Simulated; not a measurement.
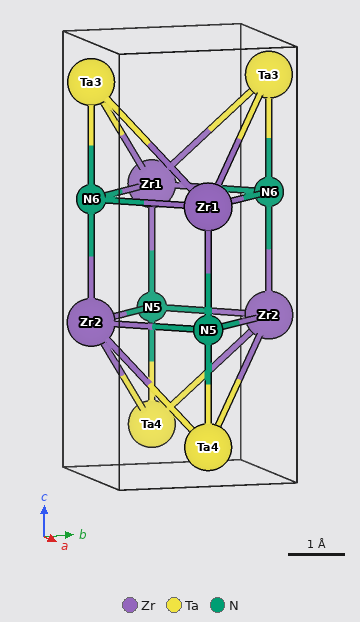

Fig. 1: The input geometry (ball-and-stick view of the cell of the calculation, seen slightly off an axis; atoms are numbered from 1 in the order of the input). An atom can appear more than once, as a periodic image.

**ZrTaN: single-point calculation**

- system: ZrTaN (P4/nmm, 6 atoms in the cell)
- method: DFT, PBE, plane waves, PAW, no spin polarisation

The structure was made by a generator, so it may or may not be a known phase. Figures and captions count atoms from 1; the log counts them from 0 in places.

The input:
```yaml
crystal:
  lattice:
    - [3.3363876628, 0.0, 0.0]
    - [0.0, 3.3363876628, 0.0]
    - [0.0, 0.0, 7.8696305945]
  atoms:
    - { symbol: Zr, position: [0.0, 0.5, 0.6415941992] }
    - { symbol: Zr, position: [0.5, 0.0, 0.3584058008] }
    - { symbol: Ta, position: [0.5, 0.0, 0.9096967099] }
    - { symbol: Ta, position: [0.0, 0.5, 0.0903032901] }
    - { symbol: "N", position: [0.0, 0.5, 0.3590398856] }
    - { symbol: "N", position: [0.5, 0.0, 0.6409601144] }
kpoints:
  mp_grid: { grid: [12, 12, 6], shift: [0.5, 0.5, 0.5] }
hamiltonian:
  xc: pbe
scf:
  occupations: { method: fermi_dirac, width: 0.15 }
output:
  forces: true
  eigenvalues: true
  stress: true
accuracy: medium
```

Launched with:
```bash
dft run input.yaml --threads 1 --pin off --max-ram 2560MiB --backend cpu --events-out ev --progress --plain --runs-dir out
```

The program's output:
```
band count auto-derived: 37 (N_el = 60.0; filled up to band 30; 36 by the electrons, moments and atoms)
Engine: dft, aarch64-unknown-linux-gnu
Pseudopotentials: kind: paw
Pseudopotential: Zr, paw, valence charge 12, recommended cutoff 420 eV (normal), Zr.paw
Pseudopotential: Ta, paw, valence charge 13, recommended cutoff 420 eV (normal), Ta.paw
Pseudopotential: N, paw, valence charge 5, recommended cutoff 420 eV (normal), N.paw
Functional definition: PBE
  parameter kappa = 0.804
  parameter beta = 0.06672455060314922
  exchange = pbe_x(kappa = kappa, mu = beta*pi^2/3)
  correlation = pbe_c(beta = beta)
Crystal: 6 atoms, lattice volume = 87.601 Å³
Basis set: ecut = 420 eV, 1723 PW (Γ), exchange–correlation on 48×48×108 points (8 copies of the dense FFT grid, shifted against one another)
Bands: 37, of which v1, the nominal top of the filled ones, is band 30 counted from 1 (29 counted from 0)
Symmetry: 16 space group operations
Space group: P4/nmm (ITA 129), of the structure as read, at distance tolerance 4.4e-5 Å
k-points: 63 of 864
Non-local potential: Zr, projectors of the file, l = 0: 3, l = 1: 2, l = 2: 2, l = 3: 2
Non-local potential: Ta, projectors of the file, l = 0: 3, l = 1: 2, l = 2: 2, l = 3: 1
Non-local potential: N, projectors of the file, l = 0: 2, l = 1: 2, l = 2: 1
PAW form: soft (Blöchl's): semilocal exchange-correlation on the pseudo side does not see the compensation charge
PAW one-centre angular grid: Zr, 590 points (default); XC on 64 Gauss nodes
PAW one-centre angular grid: Ta, 590 points (default); XC on 64 Gauss nodes
PAW one-centre angular grid: N, 110 points (default); XC on 64 Gauss nodes
Initial density: superposition of atomic densities (neutral atoms: chi_scale 0, normalization atom), corrected by the library's trained network
Initial wavefunctions: pseudopotential atomic-orbital guess
Functional: x = pbe(κ = 0.804, μ = 0.2195149727645171), c = pbe(β = 0.06672455060314922)
SCF iter   1: F=—  HF=-29007.131422 eV  |F-HF|=—  |Δ(HF+E_count)|=         —  Δρ=9.42e-3  dr2=6.22e-1  ethr=1.77e-3  ⟨swp⟩=4.3  Hψ=9048  notcnv=0
preconditioner: auto → Kerker (q_TF=auto, 2.562 Å⁻¹)  [metal: Δε(μ)=0.036 eV  Ē_g=7.286 eV  σ=0.150 eV  W_gap=0.06  n_scr=26 (ndim 8)  ℏωp=21.0 eV  f_vac=0.000  D(μ)=2.59/eV (n_scr^D=16)]
SCF iter   2: F=—  HF=-29007.089095 eV  |F-HF|=—  |Δ(HF+E_count)|=   4.23e-2  Δρ=4.17e-3  dr2=1.17e-1  ethr=1.04e-3  ⟨swp⟩=1.0  Hψ=2835  notcnv=0
SCF iter   3: F=—  HF=-29007.078749 eV  |F-HF|=—  |Δ(HF+E_count)|=   1.03e-2  Δρ=1.46e-3  dr2=7.87e-3  ethr=1.95e-4  ⟨swp⟩=1.3  Hψ=2350  notcnv=0
SCF iter   4: F=—  HF=-29007.077487 eV  |F-HF|=—  |Δ(HF+E_count)|=   1.26e-3  Δρ=7.62e-4  dr2=5.17e-4  ethr=1.31e-5  ⟨swp⟩=2.0  Hψ=2994  notcnv=0
SCF iter   5: F=—  HF=-29007.077381 eV  |F-HF|=—  |Δ(HF+E_count)|=   1.06e-4  Δρ=2.17e-4  dr2=5.94e-5  ethr=8.62e-7  ⟨swp⟩=2.0  Hψ=3082  notcnv=0
SCF iter   6: F=—  HF=-29007.077302 eV  |F-HF|=—  |Δ(HF+E_count)|=   7.87e-5  Δρ=4.53e-5  dr2=2.32e-6  ethr=9.89e-8  ⟨swp⟩=2.0  Hψ=3128  notcnv=0
SCF iter   7: F=—  HF=-29007.077302 eV  |F-HF|=—  |Δ(HF+E_count)|=   6.38e-8  Δρ=1.18e-5  dr2=1.56e-7  ethr=3.86e-9  ⟨swp⟩=2.4  Hψ=3578  notcnv=0
SCF iter   8: F=-29007.077302 eV  HF=-29007.077302 eV  |F-HF|=7.20e-9  |Δ(HF+E_count)|=   4.20e-9  Δρ=2.22e-6  dr2=1.09e-8  ethr=1.67e-10  ⟨swp⟩=5.9  Hψ=8455  notcnv=0
SCF 1 converged in 8 iterations: F = -29007.077302 eV  dr2 = 1.09e-8
  greatest PAW one-centre occupation: 0.999 electrons in one spin orbital (limit 2), on the Ta atom at site 3 (counted from 0), in its partial waves of l = 0
```

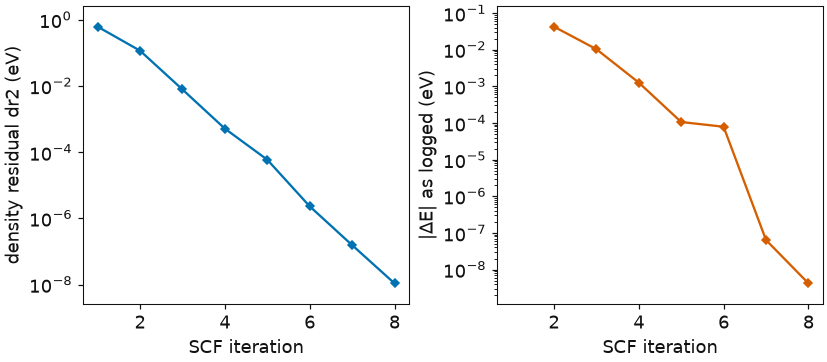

Fig. 2: Convergence of the self-consistent field: density residual dr2 and size of the energy change against the SCF iteration. The residual falls at every step.

```
SCF converged after 8 iterations
Free energy (F): -29007.077302 eV
Harris-Foulkes:  -29007.077302 eV  (|F-HF|=7.20e-9)
Internal energy: -29006.869598 eV  (E = F + TS)
E sigma→0 (E₀):  -29006.973450 eV
Entropy (-TS):   -0.207704 eV (-34.617 meV/atom)
Fermi energy:    17.258134 eV
--- Per-component energies (eV) ---
  E_band       = -308.503679
  E_kinetic    = 1662.853030
  E_local      = -2498.754462  (includes V_loc(G=0)·N_el)
  E_nonlocal   = 276.745364
  E_hartree    = 810.615678
  E_xc         = -883.913890
  E_vxc        = -947.477536  (∫ρ·V_xc dr)
  E_paw        = -22954.501793  (= ΣΔE_a)
  E_vpaw       = -423.101721  (= ΣTr[D̂ρ^β])
  E_aug_tail   = 0.000586  (compensation charges beyond the density's cutoff)
  E_ewald      = -5419.914111
  E_smearing   = -0.207704  (= −TS)
  E_closure    = -0.000000  (closes the sum)
  Σ components = -29007.077302   (vs F -29007.077302, Δ=0.00e0)
--- Forces (eV/Å), atoms counted from 1 ---
  atom   1  Zr     0.00000000     0.00000000     0.01444947
  atom   2  Zr     0.00000000     0.00000000    -0.01444947
  atom   3  Ta     0.00000000     0.00000000     0.00783240
  atom   4  Ta     0.00000000     0.00000000    -0.00783240
  atom   5  N      0.00000000     0.00000000     0.00742306
  atom   6  N      0.00000000     0.00000000    -0.00742306
  max |Σ_I F_I| component: 1.73e-18 eV/Å
--- Stress (GPa, compression-positive) ---
       -0.042389       0.000000       0.000000
        0.000000      -0.042389       0.000000
        0.000000       0.000000       0.068492
  P = ⅓ Tr σ = -0.0054 GPa (-0.054 kbar)
--- Band table (eV; the first three rows and the last of 63) ---
  k-point 0: bands = ["-50.1119", "-49.9559", "-32.0188", "-31.9280", "-16.9726", "-16.7977", "-16.7901", "-16.5625", "-16.1532", "-16.1435", "-10.2430", "-10.0548", "-10.0486", "-9.8571", "-9.8552", "-9.7958", "1.5763", "1.8854", "10.8802", "12.2617", "12.6240", "13.4969", "13.5646", "13.7965", "13.9085", "13.9624", "14.0674", "15.4000", "16.2179", "17.2811", "17.4107", "17.8900", "19.0498", "19.1053", "19.3980", "19.5403", "19.5760"]
  k-point 1: bands = ["-50.1119", "-49.9559", "-32.0188", "-31.9279", "-16.9728", "-16.7976", "-16.7901", "-16.5622", "-16.1533", "-16.1435", "-10.2406", "-10.0553", "-10.0486", "-9.8569", "-9.8552", "-9.7992", "1.5974", "1.8807", "10.6214", "12.0112", "13.1264", "13.5432", "13.6294", "13.7766", "13.8608", "14.0167", "14.1713", "15.1068", "16.5833", "17.2908", "17.3485", "18.0263", "18.8248", "18.8490", "19.2838", "19.4963", "19.4977"]
  k-point 2: bands = ["-50.1119", "-49.9559", "-32.0189", "-31.9279", "-16.9730", "-16.7976", "-16.7901", "-16.5619", "-16.1533", "-16.1435", "-10.2382", "-10.0557", "-10.0486", "-9.8566", "-9.8552", "-9.8026", "1.6199", "1.8745", "10.4207", "11.8457", "13.5722", "13.6063", "13.6988", "13.7427", "13.8061", "14.0741", "14.1979", "14.8887", "16.8944", "17.2870", "17.3041", "18.1944", "18.6272", "18.6519", "19.1640", "19.3079", "19.5501"]
  k-point 62: bands = ["-50.0226", "-50.0199", "-31.9106", "-31.9090", "-17.0762", "-17.0729", "-16.7484", "-16.7321", "-16.1862", "-16.1844", "-10.4438", "-10.4398", "-10.1606", "-10.1447", "-9.9440", "-9.9311", "2.0040", "2.0077", "12.1023", "12.1199", "12.4618", "12.5076", "12.8637", "12.9207", "14.7335", "14.7681", "15.3177", "15.3611", "16.6153", "16.6629", "18.2992", "18.3539", "20.4617", "20.7795", "20.9403", "20.9508", "21.4976"]
```

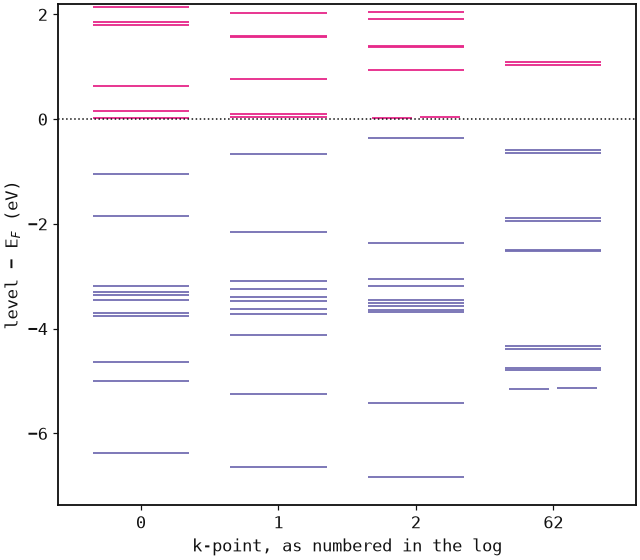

Fig. 3: Kohn–Sham levels near the Fermi level (dotted) at the few k-points that the log prints; levels within 0.02 eV of each other stand side by side. The system is metallic on the full mesh.

Summary:

| quantity | value |
| --- | --- |
| outcome | converged |
| space group (tolerance 0.01 Å) | P4/nmm (129) |
| electrons treated | 60 |
| free energy | −29007.0773 eV |
| Fermi energy | 17.258 eV |
| gap on the k-point mesh | none (metallic) |
| pressure | −0.01 GPa |
| largest force (length of the vector) | 0.014 eV/Å |
| hardware | 1 thread of Arm Neoverse V1, 24 GiB of memory available, shared host |
| wall time | 12 s |
| peak memory | 0.44 GiB |

Settings chosen away from the usual ones: accuracy set to medium; kpoints.mp_grid.shift set to [0.5, 0.5, 0.5]; basis.ecutwfc removed. Spin–orbit coupling is left out, which matters for Ta.
